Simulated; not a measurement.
# HfO2 (P2_1/c): the host for defect calculations, part 2 of 2

Aim: the runs on the perfect crystal HfO2 (P2_1/c) that a defect calculation needs first.

Plane-wave PAW DFT, PBEsol; relaxation of the host's cell and atoms; PAW set soft_1 (the session's first sound run).

So far. Step 3 (Dielectric tensors of the host): The principal values of the electronic dielectric tensor are 4.69, 5.07 and 5.10. The principal values of the static dielectric tensor are 14.94, 18.84 and 20.97.

## (4) Defect free supercell relaxed in its symmetry

This cell, the one that will hold the defects, is built from the relaxed host. Its coarser k-points can move the atoms a little, so it is relaxed from the symmetric sites, as the reference for the test of stability.

This step: plane-wave PAW DFT, PBEsol; relaxation of the defect-free supercell in its symmetry; PAW set soft_1.

System of this step: HfO2 (P2_1/c). The cell holds 96 atoms: 32 Hf and 64 O. Cell: a = 10.192 Å, b = 10.355 Å, c = 10.542 Å, α = 90.0°, β = 99.6°, γ = 90.0°.

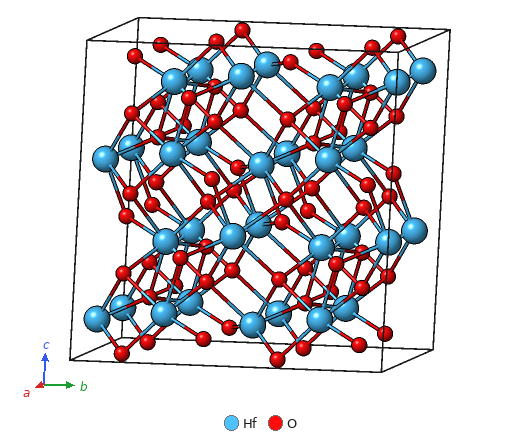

The cell of this step (hafnium blue, oxygen red).

pristine.symmetric/input.yaml

```yaml
crystal:
  lattice:
    - [10.1921241429, 0.0, -0.0032967114]
    - [0.0, 10.3550610872, 0.0]
    - [-1.7563542387, 0.0, 10.3946742571]
  atoms:
    - { symbol: Hf, position: [0.1385773138, 0.228511038, 0.3540935296] }
    - { symbol: Hf, position: [0.3614226862, 0.478511038, 0.3959064704] }
    - { symbol: Hf, position: [0.3614226862, 0.271488962, 0.1459064704] }
    - { symbol: Hf, position: [0.1385773138, 0.021488962, 0.1040935296] }
    - { symbol: O, position: [0.2235658705, 0.3708982996, 0.4900109196] }
    - { symbol: O, position: [0.2764341295, 0.1208982996, 0.2599890804] }
    - { symbol: O, position: [0.2764341295, 0.1291017004, 0.0099890804] }
    - { symbol: O, position: [0.2235658705, 0.3791017004, 0.2400109196] }
    - { symbol: O, position: [0.0356475312, 0.1687329528, 0.1703912172] }
    - { symbol: O, position: [0.4643524688, 0.4187329528, 0.0796087828] }
    - { symbol: O, position: [0.4643524688, 0.3312670472, 0.3296087828] }
    - { symbol: O, position: [0.0356475312, 0.0812670472, 0.4203912172] }
    - { symbol: Hf, position: [0.1385773138, 0.228511038, 0.8540935297] }
    - { symbol: Hf, position: [0.3614226862, 0.478511038, 0.8959064704] }
    - { symbol: Hf, position: [0.3614226862, 0.271488962, 0.6459064704] }
    - { symbol: Hf, position: [0.1385773138, 0.021488962, 0.6040935296] }
    - { symbol: O, position: [0.2235658705, 0.3708982996, 0.9900109196] }
    - { symbol: O, position: [0.2764341295, 0.1208982996, 0.7599890804] }
    - { symbol: O, position: [0.2764341295, 0.1291017004, 0.5099890804] }
    - { symbol: O, position: [0.2235658705, 0.3791017004, 0.7400109196] }
    - { symbol: O, position: [0.0356475312, 0.1687329528, 0.6703912171] }
    - { symbol: O, position: [0.4643524688, 0.4187329528, 0.5796087829] }
    - { symbol: O, position: [0.4643524688, 0.3312670472, 0.8296087829] }
    - { symbol: O, position: [0.0356475312, 0.0812670472, 0.9203912172] }
    - { symbol: Hf, position: [0.1385773138, 0.728511038, 0.3540935296] }
    - { symbol: Hf, position: [0.3614226862, 0.978511038, 0.3959064704] }
    - { symbol: Hf, position: [0.3614226862, 0.771488962, 0.1459064704] }
    - { symbol: Hf, position: [0.1385773138, 0.521488962, 0.1040935296] }
    - { symbol: O, position: [0.2235658705, 0.8708982996, 0.4900109196] }
    - { symbol: O, position: [0.2764341295, 0.6208982996, 0.2599890804] }
[... 60 atom lines left out ...]
    - { symbol: O, position: [0.7764341295, 0.6291017004, 0.5099890804] }
    - { symbol: O, position: [0.7235658705, 0.8791017004, 0.7400109196] }
    - { symbol: O, position: [0.5356475312, 0.6687329528, 0.6703912171] }
    - { symbol: O, position: [0.9643524688, 0.9187329528, 0.5796087829] }
    - { symbol: O, position: [0.9643524688, 0.8312670472, 0.8296087829] }
    - { symbol: O, position: [0.5356475312, 0.5812670472, 0.9203912172] }
basis:
  ecutwfc: 420
  xc_grid: 2
hamiltonian:
  xc: pbesol
  pseudopotentials: { kind: paw, paw: { folder: soft_1 }, xc_functional: pbe }
kpoints:
  mp_grid: { grid: [1, 1, 1] }
scf:
  occupations: { method: fermi_dirac, width: 0.01 }
  max_iter: 100
  lower_state_search: "off"
output:
  forces: true
relax:
  f_tol: 0.015
  max_steps: 60
  escape_saddle: false
checkpoint:
  write: "../pristine.symmetric.run"
  compress: false
  write_wavefunctions: false
  write_every: 100000
```

Started as:

```sh
$ dft run input.yaml --threads 32 --pin off --max-ram 84787MiB --backend cuda --events-out ev --progress --plain --runs-dir out --max-vram 78GiB
```

Numbers of over 12 decimals in the logs are rounded to 6 here.

Log:

```text
[...]
device memory: the entry about to start is reckoned to put 4.2 GiB on a device that reports 182.5 GiB free (of which the cap on the GPU budget leaves the run 78.0 GiB)
GPU FFT provider: cuFFT
GPU libraries: cuBLAS 13.8.1, cuFFT 12.4.0, cuSOLVER 12.3.2
GPU matrix products: emulated (plane waves: as basis.precision tells), large ones in fixed point in workspaces of 1.00 GiB
Crystal: 96 atoms, lattice volume = 1096.995 Å³
Basis set: ecut = 420 eV, 21487 PW (Γ), exchange–correlation on 144×144×144 points (8 copies of the dense FFT grid, shifted against one another)
Bands: 730, of which v1, the nominal top of the filled ones, is band 608 counted from 1 (607 counted from 0)
Symmetry: 32 space group operations
[...]
k-points: 1
[...]
GPU buffer pool allocated for 373248 grid points (all kernels)
GPU transforms: local potential and band sums: pruned to the plane-wave sphere, on 72×72×72
[...]
SCF iter   1: F=—  HF=-535257.853435 eV  |Δ(HF+E_count)|=         —  Δρ=9.32e-2  dr2=7.78e1  Hψ=2163
[...]
SCF iter  10: F=-535233.778017 eV  HF=-535233.778016 eV  |Δ(HF+E_count)|=   1.08e-5  Δρ=1.34e-5  dr2=2.13e-6  Hψ=3176
SCF 1 converged in 10 iterations: F = -535233.778017 eV  dr2 = 2.13e-6
[...]
relax step   1: F+E_penalty+E_count = -535233.77801725 eV  Δ(F+E_penalty+E_count) = +0.000e0 eV  max|allowed force component| = 1.112e-2 eV/Å  Δτ_max = 0.0000 Å  (10 SCF iters, dr2 threshold 5.63e-6 eV, accepted)
[...]
SCF iter   4: F=-535233.778018 eV  HF=-535233.778018 eV  |Δ(HF+E_count)|=   1.71e-7  Δρ=1.51e-6  dr2=2.34e-8  Hψ=3116
SCF 2 converged in 4 iterations: F = -535233.778018 eV  dr2 = 2.34e-8
relax step   2: F+E_penalty+E_count = -535233.77801802 eV  Δ(F+E_penalty+E_count) = -7.732e-7 eV  max|allowed force component| = 1.111e-2 eV/Å  Δτ_max = 0.0000 Å  (4 SCF iters, accepted)
SCF converged after 4 iterations
Free energy (F): -535233.778018 eV
[...]
Internal energy: -535233.778018 eV  (E = F + TS)
E sigma→0 (E₀):  -535233.778018 eV
Fermi energy:    14.982627 eV
[...]
--- Forces (eV/Å), atoms counted from 1 ---
  atom   1  Hf    -0.01021601    -0.00855105    -0.00834951
  atom   2  Hf     0.01021601    -0.00855105     0.00834951
  atom   3  Hf     0.01021601     0.00855105     0.00834951
  atom   4  Hf    -0.01021601     0.00855105    -0.00834951
  atom   5  O     -0.00879871    -0.00194011    -0.00145439
  atom   6  O      0.00879871    -0.00194011     0.00145439
  [... 90 more lines of this table ...]
  max |Σ_I F_I| component: 2.43e-17 eV/Å
--- Relaxed structure (2 steps of the walk, 2 accepted, 0 SCFs on fresh bases) ---
  F+E_penalty+E_count = -535233.77801802 eV   max|allowed force component| = 1.111e-2 eV/Å
  atoms:
    - { symbol: Hf, position: [0.138577, 0.228511, 0.354094] }
    - { symbol: Hf, position: [0.361423, 0.478511, 0.395906] }
    - { symbol: Hf, position: [0.361423, 0.271489, 0.145906] }
    - { symbol: Hf, position: [0.138577, 0.021489, 0.104094] }
    - { symbol: O, position: [0.223566, 0.370898, 0.490011] }
    - { symbol: O, position: [0.2764341295, 0.120898, 0.2599890804] }
  [... 90 more lines of this table ...]
```

The job ended after 3.2 s (1 × NVIDIA GB200 with 32 threads of Arm Neoverse V2, shared host; peak memory 1 GiB).

Hardly anything moved in the relaxation; the energy changed by under 0.2 meV an atom.

## (5) Defect free supercell relaxed from displaced atoms

This step: plane-wave PAW DFT, PBEsol; relaxation of the defect-free supercell from random displacements, a test of the host's stability; PAW set soft_1.

pristine.rattled/input.yaml, as its differences from pristine.symmetric/input.yaml of step 4:

```diff
@@ -59,6 +59,6 @@
   f_tol: 0.015
-  max_steps: 60
-  escape_saddle: false
+  max_steps: 120
+  random_displacement: { amplitude: 0.06, seed: 6850 }
 checkpoint:
-  write: "../pristine.symmetric.run"
+  write: "../pristine.rattled.run"
   compress: false
```

Log:

```text
[...]
Crystal: 96 atoms, lattice volume = 1096.995 Å³
Basis set: ecut = 420 eV, 21487 PW (Γ), exchange–correlation on 144×144×144 points (8 copies of the dense FFT grid, shifted against one another)
Bands: 730, of which v1, the nominal top of the filled ones, is band 608 counted from 1 (607 counted from 0)
Symmetry: 1 space group operations
k-points: 1
[...]
SCF iter   1: F=—  HF=-535255.341636 eV  |Δ(HF+E_count)|=         —  Δρ=9.36e-2  dr2=7.91e1  Hψ=2163
[...]
SCF iter   2: F=—  HF=-535237.129777 eV  |Δ(HF+E_count)|=    1.82e1  Δρ=4.19e-2  dr2=1.82e1  Hψ=1422
[...]
SCF iter  11: F=-535230.812635 eV  HF=-535230.812635 eV  |Δ(HF+E_count)|=   1.90e-6  Δρ=1.53e-5  dr2=2.30e-6  Hψ=3393
SCF 1 converged in 11 iterations: F = -535230.812635 eV  dr2 = 2.30e-6
[...]
relax step   1: F+E_penalty+E_count = -535230.81263455 eV  Δ(F+E_penalty+E_count) = +0.000e0 eV  max|allowed force component| = 2.261e0 eV/Å  Δτ_max = 0.0000 Å  (11 SCF iters, dr2 threshold 5.63e-6 eV, accepted)
[...]
relax step   2: F+E_penalty+E_count = -535232.86883654 eV  Δ(F+E_penalty+E_count) = -2.056e0 eV  max|allowed force component| = 1.131e0 eV/Å  Δτ_max = 0.1122 Å  (7 SCF iters, dr2 threshold 1.00e-4 eV, accepted)
relax step   3: F+E_penalty+E_count = -535233.77693530 eV  Δ(F+E_penalty+E_count) = -9.081e-1 eV  max|allowed force component| = 3.463e-2 eV/Å  Δτ_max = 0.0842 Å  (6 SCF iters, dr2 threshold 7.99e-5 eV, accepted)
relax step   4: F+E_penalty+E_count = -535233.77697608 eV  Δ(F+E_penalty+E_count) = -4.078e-5 eV  max|allowed force component| = 3.382e-2 eV/Å  Δτ_max = 0.0000 Å  (6 SCF iters, accepted)
[...]
SCF iter   1: F=—  HF=-535233.770453 eV  |Δ(HF+E_count)|=         —  Δρ=5.30e-4  dr2=1.58e-3  Hψ=1322
[...]
SCF iter   2: F=—  HF=-535233.770312 eV  |Δ(HF+E_count)|=   1.41e-4  Δρ=2.72e-4  dr2=3.82e-4  Hψ=840
[...]
SCF iter   7: F=-535233.778668 eV  HF=-535233.778668 eV  |Δ(HF+E_count)|=   1.08e-7  Δρ=1.18e-6  dr2=1.54e-8  Hψ=2997
SCF 5 converged in 7 iterations: F = -535233.778668 eV  dr2 = 1.54e-8
relax step   5: F+E_penalty+E_count = -535233.77866812 eV  Δ(F+E_penalty+E_count) = -1.692e-3 eV  max|allowed force component| = 2.440e-3 eV/Å  Δτ_max = 0.0075 Å  (7 SCF iters, accepted)
SCF converged after 7 iterations
Free energy (F): -535233.778668 eV
[...]
Internal energy: -535233.778668 eV  (E = F + TS)
E sigma→0 (E₀):  -535233.778668 eV
Fermi energy:    14.981456 eV
[...]
--- Forces (eV/Å), atoms counted from 1 ---
  atom   1  Hf     0.00000055     0.00052260     0.00099582
  atom   2  Hf    -0.00070351    -0.00160872    -0.00077835
  atom   3  Hf    -0.00121233     0.00243871    -0.00089458
  atom   4  Hf     0.00126964     0.00169250     0.00086229
  atom   5  O     -0.00016112    -0.00025154    -0.00128051
  atom   6  O      0.00018903    -0.00126851     0.00102296
  [... 90 more lines of this table ...]
  max |Σ_I F_I| component: 1.59e-4 eV/Å
--- Relaxed structure (5 steps of the walk, 5 accepted, 0 SCFs on fresh bases) ---
  F+E_penalty+E_count = -535233.77866812 eV   max|allowed force component| = 2.440e-3 eV/Å
  atoms:
    - { symbol: Hf, position: [0.137942, 0.228463, 0.353880] }
    - { symbol: Hf, position: [0.360818, 0.478471, 0.395757] }
    - { symbol: Hf, position: [0.360818, 0.271588, 0.145752] }
    - { symbol: Hf, position: [0.137934, 0.021586, 0.103887] }
    - { symbol: O, position: [0.222850, 0.370938, 0.489803] }
    - { symbol: O, position: [0.275904, 0.120938, 0.259838] }
  [... 90 more lines of this table ...]
```

It took 6.6 s on 1 × NVIDIA GB200 with 32 threads; peak memory 1.1 GiB.

The steps of the relaxation:

```tsv
step	energy less that of the first step (eV)	largest force component (eV/Å)
1	0.0000	2.2611
2	-2.0562	1.1306
3	-2.9643	0.0346
4	-2.9643	0.0338
5	-2.9660	0.0024
```

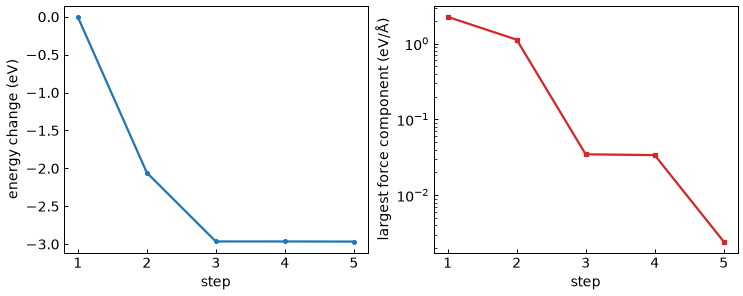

Energy and largest force along the relaxation.

The relaxation ends 31 meV an atom lower than the displaced start, with a largest force component of 0.0024 eV/Å.

## (6) Host on a dense mesh

This step: plane-wave PAW DFT, PBEsol; single point of the defect-free host, a test of the k-point sampling; PAW set soft_1.

System of this step: HfO2 (P2_1/c). Symmetry: P2_1/c, No. 14, monoclinic system. Conventional cell: a = 5.096 Å, b = 5.178 Å, c = 5.271 Å, α = 90.00°, β = 99.61°, γ = 90.00°. Nearest to Hf lie 7 O at 2.04 to 2.23 Å. Nearest to O lie 4 Hf at 2.14 to 2.23 Å. O has 3 Hf at 2.04 to 2.13 Å nearest. Farther neighbours and most contacts between anions are not listed.

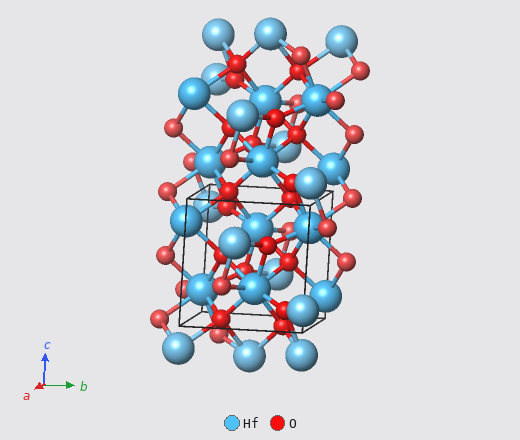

The cell of this step (hafnium blue, oxygen red). 1×1×2 cells are drawn. Some periodic images of atoms are drawn too.

dense/input.yaml

```yaml
crystal:
  lattice:
    - [5.0960620715, 0.0, -0.0016483557]
    - [0.0, 5.1775305436, 0.0]
    - [-0.8781771194, 0.0, 5.1973371285]
  atoms:
    - { symbol: Hf, position: [0.2771546276, 0.4570220761, 0.7081870593] }
    - { symbol: Hf, position: [0.7228453724, 0.9570220761, 0.7918129407] }
    - { symbol: Hf, position: [0.7228453724, 0.5429779239, 0.2918129407] }
    - { symbol: Hf, position: [0.2771546276, 0.0429779239, 0.2081870593] }
    - { symbol: O, position: [0.447131741, 0.7417965992, 0.9800218393] }
    - { symbol: O, position: [0.552868259, 0.2417965992, 0.5199781607] }
    - { symbol: O, position: [0.552868259, 0.2582034008, 0.0199781607] }
    - { symbol: O, position: [0.447131741, 0.7582034008, 0.4800218393] }
    - { symbol: O, position: [0.0712950624, 0.3374659056, 0.3407824343] }
    - { symbol: O, position: [0.9287049376, 0.8374659056, 0.1592175657] }
    - { symbol: O, position: [0.9287049376, 0.6625340944, 0.6592175657] }
    - { symbol: O, position: [0.0712950624, 0.1625340944, 0.8407824343] }
basis:
  ecutwfc: 420
  xc_grid: 2
hamiltonian:
  xc: pbesol
  pseudopotentials: { kind: paw, paw: { folder: soft_1 }, xc_functional: pbe }
kpoints:
  mp_grid: { grid: [6, 6, 6] }
scf:
  occupations: { method: fermi_dirac, width: 0.01 }
  max_iter: 100
  lower_state_search: "off"
checkpoint:
  write: "../dense.run"
  compress: false
  write_wavefunctions: false
  write_every: 100000
```

Started as:

```sh
$ dft run input.yaml --threads 32 --pin off --max-ram 84787MiB --backend cpu --events-out ev --progress --plain --runs-dir out
```

Log:

```text
[...]
Crystal: 12 atoms, lattice volume = 137.124 Å³
Basis set: ecut = 420 eV, 2689 PW (Γ), exchange–correlation on 72×72×72 points (8 copies of the dense FFT grid, shifted against one another)
Bands: 88, of which v1, the nominal top of the filled ones, is band 76 counted from 1 (75 counted from 0)
Symmetry: 4 space group operations
[...]
k-points: 80 of 216
[...]
SCF iter   1: F=—  HF=-66907.278389 eV  |Δ(HF+E_count)|=         —  Δρ=9.33e-2  dr2=9.75e0  Hψ=21651
[...]
SCF iter  11: F=-66904.260422 eV  HF=-66904.260422 eV  |Δ(HF+E_count)|=   1.74e-7  Δρ=3.92e-6  dr2=2.10e-8  Hψ=20239
SCF 1 converged in 11 iterations: F = -66904.260422 eV  dr2 = 2.10e-8
[...]
SCF converged after 11 iterations
Free energy (F): -66904.260422 eV
[...]
Internal energy: -66904.260422 eV  (E = F + TS)
E sigma→0 (E₀):  -66904.260422 eV
Fermi energy:    14.981108 eV
[...]
```

Elapsed: 4.3 s, on 32 threads; peak memory 1.8 GiB.

## (7) Defect free supercell at the zone centre

The supercell is run at the zone centre, to see how far that sampling misses the dense mesh.

System of this step: HfO2 (P2_1/c). The cell holds 96 atoms: 32 Hf and 64 O. Cell: a = 10.192 Å, b = 10.355 Å, c = 10.542 Å, α = 90.0°, β = 99.6°, γ = 90.0°.

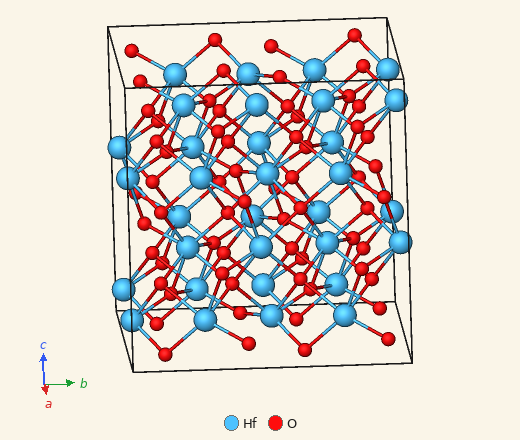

The cell of this step (hafnium blue, oxygen red).

pristine.sampling_gamma/input.yaml, as its differences from pristine.rattled/input.yaml of step 5:

```diff
@@ -55,10 +55,4 @@
   lower_state_search: "off"
-output:
-  forces: true
-relax:
-  f_tol: 0.015
-  max_steps: 120
-  random_displacement: { amplitude: 0.06, seed: 6850 }
 checkpoint:
-  write: "../pristine.rattled.run"
+  write: "../pristine.sampling_gamma.run"
   compress: false
```

Started as:

```sh
$ dft run input.yaml --threads 32 --pin off --max-ram 84787MiB --backend cuda --events-out ev --progress --plain --runs-dir out --max-vram 78GiB
```

Log:

```text
[...]
GPU FFT provider: cuFFT
GPU libraries: cuBLAS 13.8.1, cuFFT 12.4.0, cuSOLVER 12.3.2
[...]
Crystal: 96 atoms, lattice volume = 1096.995 Å³
Basis set: ecut = 420 eV, 21487 PW (Γ), exchange–correlation on 144×144×144 points (8 copies of the dense FFT grid, shifted against one another)
Bands: 704, of which v1, the nominal top of the filled ones, is band 608 counted from 1 (607 counted from 0)
Symmetry: 32 space group operations
[...]
k-points: 1
[...]
GPU buffer pool allocated for 373248 grid points (all kernels)
[...]
SCF iter   1: F=—  HF=-535257.859317 eV  |Δ(HF+E_count)|=         —  Δρ=9.32e-2  dr2=7.78e1  Hψ=2137
[...]
SCF iter  12: F=-535233.778018 eV  HF=-535233.778018 eV  |Δ(HF+E_count)|=   1.15e-7  Δρ=1.51e-6  dr2=1.78e-8  Hψ=2002
SCF 1 converged in 12 iterations: F = -535233.778018 eV  dr2 = 1.78e-8
[...]
SCF converged after 12 iterations
Free energy (F): -535233.778018 eV
[...]
Internal energy: -535233.778018 eV  (E = F + TS)
E sigma→0 (E₀):  -535233.778018 eV
Fermi energy:    14.982631 eV
[...]
```

Elapsed: 2.2 s, on 1 × NVIDIA GB200 with 32 threads; peak memory 1 GiB; 3.9 s of CPU time.

## (8) Summary of results

| Quantity | Value |
| --- | --- |
| primitive cell vectors, lengths | 5.096, 5.178, 5.271 Å |
| electronic dielectric constant | principal values (4.69, 5.07, 5.10) |
| static dielectric constant | principal values (14.94, 18.84, 20.97) |
| gap on the k-mesh of the response run (PBEsol) | 4.03 eV |
| supercell relaxed in its symmetry less the displaced and relaxed one | 0.001 eV |
| energy an atom at the zone centre alone less that on the dense mesh | 0.003 eV |

**Reading.** Step 5: The energy fell by 2.966 eV from the randomly displaced start; the atoms end within 0.005 Å of the sites as typed, once the mean shift is taken out. The displaced cell ends within 0.01 eV of the symmetric one relaxed in its symmetry, so no lower structure shows in this supercell. The k-mesh can miss the band edges, so this gap is an upper bound at this level. All at zero temperature.

[Logs are printed without paths, hosts, clocks, repeated set-up lines and the standing remarks that a program may print on its own settings, such as how far it seeks lower states.]

[Hosts, paths, dates, database ids (printed as entryN), source tags and the programs' standing remarks are cut or masked in the printed files.]

[Runs of the host that timed out are not shown.]

[For some hosts the program warned that the k-mesh of the response run may be too coarse for force constants and the static dielectric constant; such warnings are not always shown.]
